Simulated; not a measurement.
# Phonon dispersion of LuBi

LuBi in the cubic space group Fm3̄m; a = 6.135 Å. The plot shows phonons computed with PBEsol from force constants that density-functional perturbation theory gave on 4 × 4 × 4 wavevectors (a plane-wave cutoff of 420 eV and 12 × 12 × 12 k-points), at the computed lattice constants. Dots mark the points of the path between which the lines are smooth curves.

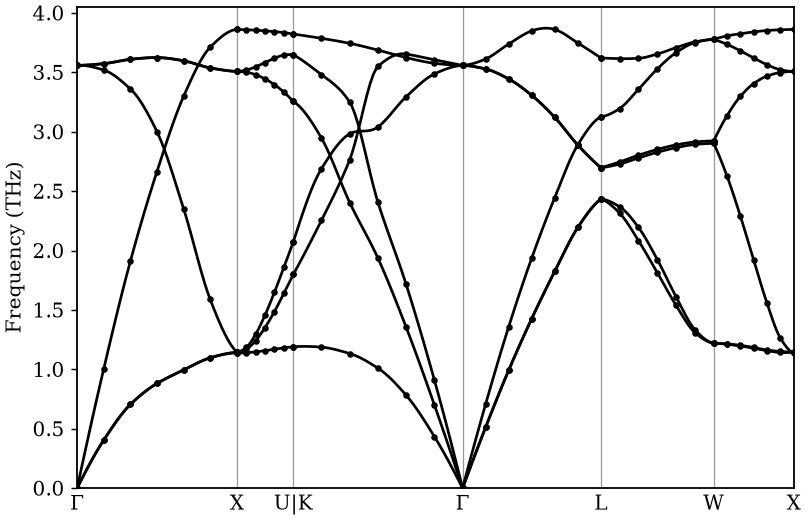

**Which of the acoustic branches coincide along a line from Γ?** Along Γ–L, for example, the two lowest branches coincide: they are the transverse acoustic pair, which reaches 2.43 THz at L.

**What is the highest frequency on the path, in THz and in meV?** 3.86 THz, which is 16.0 meV.

**How many atoms does the primitive cell hold, judging by the number of branches?** Two: there are 6 branches, three for each atom.

Whether LuBi takes this structure at room conditions isn't tested here.

Measured cost: 30 s on 1 × NVIDIA GB200 (shared by up to 2 runs) with 16 threads of Arm Neoverse V2, shared host (DFPT phonons and electron-phonon coupling, PBEsol, LuBi, 2 atoms, k-mesh 12×12×12, cutoff 420 eV, q-mesh 4×4×4, dense mesh 16×16×16).
